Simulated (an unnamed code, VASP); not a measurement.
# GaAs in two plane-wave programs

One calculation is typed for both programs; each brings its own data sets and cutoff. How far apart do they land? The cell comes out of the VASP series on this material, whose earlier steps may have relaxed, scaled or displaced it; both programs get it as it stands.

Main program and level: unnamed code; plane waves, with VASP 6.6.1 beside it; relaxation of cell and atoms at LDA and zone-centre phonons at r2SCAN.

**1. The starting structure**

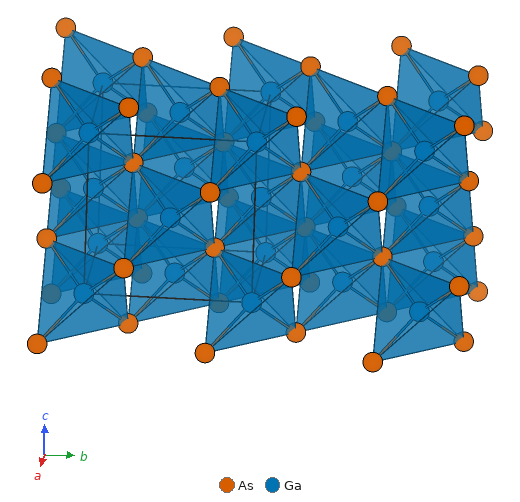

The cell as given, slightly off an axis (arsenic orange, gallium blue). 1×2×1 cells are drawn. This picture shows the conventional cell, with its axes. Some periodic images of atoms are drawn too.

Coordinates:

```
As Ga
1.0
     0.00000    2.80471    2.80471
     2.80471    0.00000    2.80471
     2.80471    2.80471    0.00000
As Ga
1 1
Direct
  0.75000 0.75000 0.75000
  0.00000 0.00000 0.00000
```

**2. VASP: relaxation of cell and atoms, LDA**

The relaxed volume is the usual yardstick between codes: its relative difference is about their pressure difference at one cell divided by the bulk modulus.

Lines of VASP's logs that name or quote its potential files are left out.

Contents of INCAR:

```
SYSTEM = GaAs
PREC = Accurate
ENCUT = 450
EDIFF = 1E-07
NELM = 100
ISMEAR = 0
SIGMA = 0.03
LREAL = .FALSE.
ALGO = Normal
GGA = CA
NBANDS = 15
LORBIT = 11
LWAVE = .FALSE.
LCHARG = .FALSE.
KPAR = 8
IBRION = 2
NSW = 50
ISIF = 3
EDIFFG = -0.002
```

Contents of POSCAR:

```
GaAs
1.0
    0.0000000000      2.8047129479      2.8047129479
    2.8047129479      0.0000000000      2.8047129479
    2.8047129479      2.8047129479      0.0000000000
As Ga
1 1
Direct
    0.7500000000      0.7500000000      0.7500000000
    0.0000000000      0.0000000000      0.0000000000
```

Contents of KPOINTS:

```
Automatic mesh
0
Gamma
10 10 10
0 0 0
```

PAW data sets: As and Ga_d (LDA family, release 64).

Run with:

```sh
$ mpirun -np 8 vasp_std
```

Numbers of over 12 decimals in the logs are rounded to 6 here.

Output:

```text
[banner, memory and clock lines left out]
running    8 mpi-ranks, on    1 nodes
 distrk:  each k-point on    1 cores,    8 groups
 distr:  one band on    1 cores,    1 groups

 POSCAR found type information on POSCAR AsGa
 POSCAR found :  2 types and       2 ions
|                                                                             |
|           W    W    AA    RRRRR   N    N  II  N    N   GGGG   !!!           |
|           W    W   A  A   R    R  NN   N  II  NN   N  G    G  !!!           |
|           W    W  A    A  R    R  N N  N  II  N N  N  G       !!!           |
|           W WW W  AAAAAA  RRRRR   N  N N  II  N  N N  G  GGG   !            |
|           WW  WW  A    A  R   R   N   NN  II  N   NN  G    G                |
|           W    W  A    A  R    R  N    N  II  N    N   GGGG   !!!           |
|                                                                             |
|     For optimal performance we recommend to set                             |
|       NCORE = 2 up to number-of-cores-per-socket                            |
|     NCORE specifies how many cores store one orbital (NPAR=cpu/NCORE).      |
|     This setting can greatly improve the performance of VASP for DFT.       |
|     The default, NCORE=1 might be grossly inefficient on modern             |
|     multi-core architectures or massively parallel machines. Do your        |
|     Unfortunately you need to use the default for GW and RPA                |
|     calculations (for HF NCORE is supported but not extensively tested      |
|     yet).                                                                   |
|                                                                             |

 LDA part: xc-table for (Slater(with rela. corr.)+CA(PZ))
 , standard interpolation
 POSCAR, INCAR and KPOINTS ok, starting setup
 FFT: planning ... GRIDC
 FFT: planning ... GRID_SOFT
 FFT: planning ... GRID
 WAVECAR not read
 entering main loop
       N       E                     dE             d eps       ncg     rms          rms(c)
DAV:   1     0.774864415894E+02    0.77486E+02   -0.85241E+03  1448   0.153E+03
DAV:   2    -0.386163867856E+01   -0.81348E+02   -0.77604E+02  1606   0.296E+02
DAV:   3    -0.978396475123E+01   -0.59223E+01   -0.58996E+01  1697   0.664E+01
DAV:   4    -0.987318746998E+01   -0.89223E-01   -0.89208E-01  1698   0.908E+00
DAV:   5    -0.987459774940E+01   -0.14103E-02   -0.14103E-02  1774   0.103E+00    0.306E+00
DAV:   6    -0.968637004455E+01    0.18823E+00   -0.22982E-01  2192   0.881E+00    0.180E+00
DAV:   7    -0.964396481357E+01    0.42405E-01   -0.66868E-02  1984   0.201E+00    0.525E-01
DAV:   8    -0.964077501912E+01    0.31898E-02   -0.90683E-03  1788   0.110E+00    0.108E-01
DAV:   9    -0.964074585583E+01    0.29163E-04   -0.71235E-04  1719   0.338E-01    0.423E-02
DAV:  10    -0.964075076157E+01   -0.49057E-05   -0.40507E-05  2234   0.683E-02    0.222E-02
DAV:  11    -0.964075556838E+01   -0.48068E-05   -0.65105E-06  1564   0.397E-02    0.240E-03
DAV:  12    -0.964075545949E+01    0.10888E-06   -0.45689E-07  1823   0.961E-03    0.190E-03
DAV:  13    -0.964075546044E+01   -0.95179E-09   -0.66751E-08  1139   0.215E-03
   1 F= -.96407555E+01 E0= -.96407555E+01  d E =-.964076E+01
[...]
2 F= -.96407558E+01 E0= -.96407558E+01  d E =-.313944E-06
[...]
3 F= -.96407559E+01 E0= -.96407559E+01  d E =-.436187E-06
 curvature:  -0.25 expect dE=-0.807E-06 dE for cont linesearch -0.807E-06
 ZBRENT: interpolating
 opt :   0.8018  next Energy=    -9.640756 (dE=-0.454E-06)
 bond charge predicted
       N       E                     dE             d eps       ncg     rms          rms(c)
DAV:   1    -0.964075736633E+01   -0.13908E-05   -0.17834E-05  1767   0.790E-02    0.697E-03
DAV:   2    -0.964075619248E+01    0.11739E-05   -0.19525E-06  1767   0.311E-02    0.315E-03
DAV:   3    -0.964075591018E+01    0.28229E-06   -0.28592E-07  1242   0.104E-02    0.715E-04
DAV:   4    -0.964075588425E+01    0.25932E-07   -0.33626E-08   789   0.233E-03
   4 F= -.96407559E+01 E0= -.96407559E+01  d E =-.423809E-06
 curvature:  -0.04 expect dE=-0.498E-07 dE for cont linesearch -0.498E-07
 trial: gam= 0.00000 g(F)=  0.476E-47 g(S)=  0.114E-05 ort =-0.128E-05 (trialstep = 0.960E+00)
 search vector abs. value=  0.114E-05
 reached required accuracy - stopping structural energy minimisation
```

From OUTCAR (step 2):

```text
ion  position               nearest neighbor table
   1  0.750  0.750  0.750-   2 2.43   2 2.43   2 2.43   2 2.43
   2  0.000  0.000  0.000-   1 2.43   1 2.43   1 2.43   1 2.43

  LATTYP: Found a face centered cubic cell.
 ALAT       =     5.6094258958

 Subroutine GETGRP returns: Found 24 space group operations
 (whereof 24 operations were pure point group operations)

The static configuration has the point symmetry T_d .

 Found     47 irreducible k-points:

   k-points           NKPTS =     47   k-points in BZ     NKDIM =     47   number of bands    NBANDS=     15

   dimension x,y,z NGX =    28 NGY =   28 NGZ =   28
   dimension x,y,z NGXF=    56 NGYF=   56 NGZF=   56

   ENCUT  =  450.0 eV  33.07 Ry    5.75 a.u.   6.86  6.86  6.86*2*pi/ulx,y,z

   NELECT =      18.0000    total number of electrons

 k-points in reciprocal lattice and weights: Automatic mesh
   0.00000000  0.00000000  0.00000000       0.001
   0.10000000  0.00000000  0.00000000       0.008
   0.20000000  0.00000000  0.00000000       0.008
   0.30000000  0.00000000  0.00000000       0.008
   0.40000000  0.00000000  0.00000000       0.008
   0.50000000  0.00000000  0.00000000       0.004
   0.10000000  0.10000000  0.00000000       0.006
   0.20000000  0.10000000  0.00000000       0.024
   0.30000000  0.10000000  0.00000000       0.024
[...]
-0.30000000  0.40000000  0.20000000       0.024
  -0.30000000  0.50000000  0.20000000       0.012

 average (electrostatic) potential at core
       1 -53.5789       2 -67.3236

 E-fermi :   4.2312

 k-point     1 :       0.0000    0.0000    0.0000
  band No.  band energies     occupation
    ...
      5     -10.8582      2.00000
      6      -8.9070      2.00000
      7       4.0308      2.00000
      8       4.0308      2.00000
      9       4.0308      2.00000
     10       4.5432      0.00000
     11       7.7106      0.00000
     12       7.7106      0.00000
     13       7.7106      0.00000
     14      11.4516      0.00000
    ...

 k-point     2 :       0.1000    0.0000    0.0000
  band No.  band energies     occupation
    ...
      5     -10.8584      2.00000
      6      -8.7856      2.00000
      7       2.4826      2.00000
      8       3.8642      2.00000
      9       3.8642      2.00000
     10       5.5062      0.00000
     11       7.9545      0.00000
     12       7.9545      0.00000
     13       7.9686      0.00000
     14      12.1267      0.00000
    ...

 k-point     3 :       0.2000    0.0000    0.0000
  band No.  band energies     occupation
    ...
      5     -10.8583      2.00000
      6      -8.4365      2.00000
      7       0.6536      2.00000
      8       3.5075      2.00000
      9       3.5075      2.00000
     10       5.5737      0.00000
     11       8.4258      0.00000
     12       8.4258      0.00000
     13       9.1702      0.00000
     14      12.9668      0.00000
    ...

  Total        0.0039720      0.0039720      0.0039720      0.0000000      0.0000000      0.0000000
  in kB        0.1442554      0.1442554      0.1442554      0.0000000      0.0000000      0.0000000
  external PRESSURE =       0.1442554 kB  Pullay stress =       0.0000000 kB

  energy-cutoff  :      450.00
  volume of cell :       44.11
      direct lattice vectors                 reciprocal lattice vectors
     0.000000000  2.804472131  2.804472131    -0.178286671  0.178286671  0.178286671
     2.804472131 -0.000000000  2.804472131     0.178286671 -0.178286671  0.178286671
     2.804472131  2.804472131 -0.000000000     0.178286671  0.178286671 -0.178286671

 POSITION                                       TOTAL-FORCE (eV/Angst)
 -----------------------------------------------------------------------------------
      4.20671      4.20671      4.20671        -0.000000      0.000000     -0.000000
      0.00000      0.00000      0.00000         0.000000     -0.000000      0.000000
 -----------------------------------------------------------------------------------
    total drift:                               -0.000001     -0.000001     -0.000001

  FREE ENERGIE OF THE ION-ELECTRON SYSTEM (eV)
  ---------------------------------------------------
  free  energy   TOTEN  =        -9.6407558843 eV

  energy  without entropy=       -9.6407558843  energy(sigma->0) =       -9.64075588

 reached required accuracy - stopping structural energy minimisation

 total charge
# of ion       s       p       d       tot
------------------------------------------
    1        1.216   1.611   0.033   2.860
    2        0.895   0.830   9.998  11.722
--------------------------------------------------
tot          2.111   2.441  10.030  14.582

[... 3 further parts left out ...]
```

CONTCAR:

```
GaAs
   1.00000000000000
     0.0000000000000000    2.8044721309996210    2.8044721309996210
     2.8044721309996210   -0.0000000000000000    2.8044721309996210
     2.8044721309996210    2.8044721309996210   -0.0000000000000000
  As              Ga
     1     1
Direct
     0.7500000000000000    0.7500000000000000    0.7500000000000000
     0.0000000000000000    0.0000000000000000    0.0000000000000000
```

**3. The unnamed code: relaxation of cell and atoms, LDA**

The unnamed code runs on its default PAW (the set named soft_2) files.

The same cell, functional (in two slightly different forms), mesh and smearing now go to the unnamed code, which takes its cutoff from its data sets.

Contents of input.yaml:

```yaml
crystal:
  lattice:
    - [0.0, 2.8047129479, 2.8047129479]
    - [2.8047129479, 0.0, 2.8047129479]
    - [2.8047129479, 2.8047129479, 0.0]
  atoms:
    - { symbol: As, position: [0.75, 0.75, 0.75] }
    - { symbol: Ga, position: [0.0, 0.0, 0.0] }
hamiltonian:
  xc: lda
  pseudopotentials: { kind: paw }
kpoints:
  mp_grid: { grid: [10, 10, 10] }
scf:
  occupations: { method: gaussian, width: 0.03 }
relax:
  f_tol: 0.01
  max_steps: 60
  cell: { stress_tol: 0.05 }
output:
  forces: true
  stress: true
```

Run with:

```sh
$ dft run input.yaml --threads 4 --pin off --max-ram 9216MiB --backend cpu --events-out ev --progress --plain --runs-dir out
```

Output:

```text
Engine: dft, aarch64-unknown-linux-gnu
Pseudopotentials: kind: paw
Pseudopotential: As, paw, valence charge 15, recommended cutoff 420 eV (normal), As.paw
Pseudopotential: Ga, paw, valence charge 13, recommended cutoff 420 eV (normal), Ga.paw
Functional definition: SPW92
  exchange = slater_x
  correlation = pw_c
Crystal: 2 atoms, lattice volume = 44.126 Å³
Basis set: ecut = 420 eV, 869 PW (Γ)
Bands: 18, of which v1, the nominal top of the filled ones, is band 14 counted from 1 (13 counted from 0)
Symmetry: 24 space group operations
Space group: F-43m (ITA 216), of the structure as read, at distance tolerance 3.5e-5 Å
k-points: 47 of 1000 (time reversal used)
Non-local potential: As, projectors of the file, l = 0: 2, l = 1: 2, l = 2: 3, l = 3: 1
Non-local potential: Ga, projectors of the file, l = 0: 2, l = 1: 2, l = 2: 3, l = 3: 1
PAW form: soft (Blöchl's): semilocal exchange-correlation on the pseudo side does not see the compensation charge
PAW frozen core: As, regenerated for the run's functional, and the local potential with it (the file was generated under x = pbe(κ = 0.804, μ = 0.219515), c = pbe(β = 0.066725))
PAW frozen core: Ga, regenerated for the run's functional, and the local potential with it (the file was generated under x = pbe(κ = 0.804, μ = 0.219515), c = pbe(β = 0.066725))
PAW one-centre angular grid: As, 590 points (default); XC on 64 Gauss nodes
PAW one-centre angular grid: Ga, 590 points (default); XC on 64 Gauss nodes
Initial density: superposition of atomic densities (neutral atoms: chi_scale 0, normalization atom), corrected by the library's trained network
Initial wavefunctions: pseudopotential atomic-orbital guess
Functional: x = slater, c = lda
SCF iter   1: F=—  HF=-8481.299473 eV  |F-HF|=—  |Δ(HF+E_count)|=         —  Δρ=5.17e-3  dr2=7.66e-3  ethr=1.77e-3  ⟨swp⟩=6.0  Hψ=4009  notcnv=0
preconditioner: auto → none  [insulator: Δε(μ)=0.435 eV  Ē_g=15.581 eV  σ=0.030 eV  W_gap=1.00  n_scr=14 (ndim 8)  ℏωp=23.7 eV  f_vac=0.080  D(μ)=0.00/eV (n_scr^D=0)  ε∞_Penn≈3.3]
SCF iter   2: F=—  HF=-8481.296571 eV  |F-HF|=—  |Δ(HF+E_count)|=   2.90e-3  Δρ=2.55e-3  dr2=1.07e-3  ethr=2.73e-5  ⟨swp⟩=2.5  Hψ=1812  notcnv=0
SCF iter   3: F=—  HF=-8481.296503 eV  |F-HF|=—  |Δ(HF+E_count)|=   6.83e-5  Δρ=7.07e-4  dr2=1.90e-4  ethr=3.83e-6  ⟨swp⟩=2.0  Hψ=1251  notcnv=0
SCF iter   4: F=—  HF=-8481.296421 eV  |F-HF|=—  |Δ(HF+E_count)|=   8.11e-5  Δρ=2.65e-4  dr2=1.33e-5  ethr=6.79e-7  ⟨swp⟩=2.0  Hψ=1267  notcnv=0
SCF iter   5: F=—  HF=-8481.296414 eV  |F-HF|=—  |Δ(HF+E_count)|=   7.27e-6  Δρ=1.51e-5  dr2=9.47e-8  ethr=4.74e-8  ⟨swp⟩=2.0  Hψ=1085  notcnv=0
SCF iter   6: F=-8481.296414 eV  HF=-8481.296414 eV  |F-HF|=2.91e-9  |Δ(HF+E_count)|=   7.07e-9  Δρ=4.15e-6  dr2=3.91e-9  ethr=3.38e-10  ⟨swp⟩=2.8  Hψ=3153  notcnv=0
SCF 1 converged in 6 iterations: F = -8481.296414 eV  dr2 = 3.91e-9
  greatest PAW one-centre occupation: 0.999 electrons in one spin orbital (limit 2), on the As atom at site 0 (counted from 0), in its partial waves of l = 2
relax step   1: F+E_penalty+E_count = -8481.29641421 eV  Δ(F+E_penalty+E_count) = +0.000e0 eV  max|allowed force component| = 1.492e-16 eV/Å  Δτ_max = 0.0000 Å  P = -0.254 GPa  Ω = 44.126 Å³  (6 SCF iters, dr2 threshold 1.00e-7 eV, accepted)
[...]
relax step   2: F+E_penalty+E_count = -8481.29655306 eV  Δ(F+E_penalty+E_count) = -1.388e-4 eV  max|allowed force component| = 2.447e-17 eV/Å  Δτ_max = 0.0000 Å  P = -0.051 GPa  Ω = 44.004 Å³  energy of the carried Pulay correction = +2.318e-5 eV  (3 SCF iters, dr2 threshold 1.61e-7 eV, accepted)
[...]
relax step   3: F+E_penalty+E_count = -8481.29656354 eV  Δ(F+E_penalty+E_count) = -1.048e-5 eV  max|allowed force component| = 3.643e-17 eV/Å  Δτ_max = 0.0000 Å  P = +0.001 GPa  Ω = 43.974 Å³  energy of the carried Pulay correction = +2.894e-5 eV  (4 SCF iters, dr2 threshold 6.39e-9 eV, accepted)
[...]
relax step   4: F+E_penalty+E_count = -8481.29653700 eV  Δ(F+E_penalty+E_count) = +2.654e-5 eV  max|allowed force component| = 3.354e-17 eV/Å  Δτ_max = 0.0000 Å  P = +0.001 GPa  Ω = 43.974 Å³  stress off target by 6.64e-4 GPa  SCF on the basis re-selected at this cell (its energy is not comparable with the rows above)  (4 SCF iters)
basis re-selected at this cell: Δ(F+E_penalty+E_count) = +2.654e-5 eV, ΔP = -0.000 GPa vs the last step (what re-selecting the basis moved, of the pressure what is left beyond the Pulay correction that the steps carried, after the strain that the cell walked since its last selection, with what the two solves' SCF thresholds leave and, on support functions, any second-order correction that the steps lacked; it is no m [...]
SCF converged after 4 iterations
Free energy (F): -8481.296537 eV
Harris-Foulkes:  -8481.296537 eV  (|F-HF|=5.46e-12)
Internal energy: -8481.296537 eV  (E = F + TS)
E sigma→0 (E₀):  -8481.296537 eV
Fermi energy:    8.486271 eV
--- Per-component energies (eV) ---
  E_band       = -314.954051
  E_kinetic    = 220.946343
  E_local      = -3887.448571  (includes V_loc(G=0)·N_el)
  E_nonlocal   = -238.583290
  E_hartree    = 1958.114204
  E_xc         = -148.328116
  E_vxc        = -138.914875  (∫ρ·V_xc dr)
  E_paw        = -3666.644017  (= ΣΔE_a)
  E_vpaw       = -187.182069  (= ΣTr[D̂ρ^β])
  E_aug_tail   = -0.000107  (compensation charges beyond the density's cutoff)
  E_ewald      = -2723.156692
  E_core_change = 3.803710  (= ΣΔE_core)
  E_smearing   = -0.000000  (= −TS)
  E_closure    = -0.000000  (closes the sum)
  Σ components = -8481.296537   (vs F -8481.296537, Δ=0.00e0)
--- Forces (eV/Å), atoms counted from 1 ---
  atom   1  As     0.00000000     0.00000000    -0.00000000
  atom   2  Ga    -0.00000000     0.00000000     0.00000000
  max |Σ_I F_I| component: 5.78e-17 eV/Å
--- Stress (GPa, compression-positive) ---
        0.000664       0.000000       0.000000
        0.000000       0.000664       0.000000
        0.000000       0.000000       0.000664
  P = ⅓ Tr σ = 0.0007 GPa (0.007 kbar)
--- Relaxed structure (3 steps of the walk, 3 accepted, 1 SCFs on fresh bases) ---
  F+E_penalty+E_count = -8481.29653700 eV   max|allowed force component| = 3.354e-17 eV/Å   (the final SCF, on the basis selected at the relaxed cell)
  cell:  # Å, volume = 43.9742 Å³
    - [0, 2.801491, 2.801491]
    - [2.801491, 0, 2.801491]
    - [2.801491, 2.801491, 0]
  atoms:
    - { symbol: As, position: [0.75, 0.75, 0.75] }
    - { symbol: Ga, position: [0, 0, 0] }
```

Wall time 3.5 s (4 threads of Arm Neoverse V1, shared host); peak memory 0.37 GiB.

**4. Differences**

Known differences besides the PAW data sets themselves: the two LDA forms differ slightly; both relaxations stop at a tolerance, which leaves soft axes loose, and VASP keeps its plane-wave basis; the data sets hold 28 valence electrons in the unnamed code (default PAW (the set named soft_2) files) and 18 in VASP; the cutoff is 420 eV in the unnamed code and 450 eV in VASP; the unnamed code makes its cores anew for this functional, VASP keeps those of its LDA data sets; the unnamed code adds a Pulay correction to the stress that steers its cell, VASP none. Total energies have different zeros and are not compared.

Both answers:

```csv
quantity,unnamed code,VASP,difference
volume (Å³),43.97,44.11,-0.32 %
"edge a after relaxation, in the typed setting (Å)",3.962,3.966,-0.11 %
```

The walks stopped with 0.00 GPa left in the unnamed code and 0.01 GPa in VASP; each walk ends within a tolerance, so the volume difference is uncertain by about these residues over the bulk modulus, most in soft cells.

(Part 1 of 2 ends here.)

[Lines on the potential files, build, host, timing and source positions are cut from VASP's logs without a mark.]

[Logs are printed without paths, hosts, clocks, repeated set-up lines and the standing remarks that a program may print on its own settings, such as how far it seeks lower states.]

[Hosts, paths, dates, database ids (printed as entryN), source tags and the programs' standing remarks are cut or masked in the printed files.]
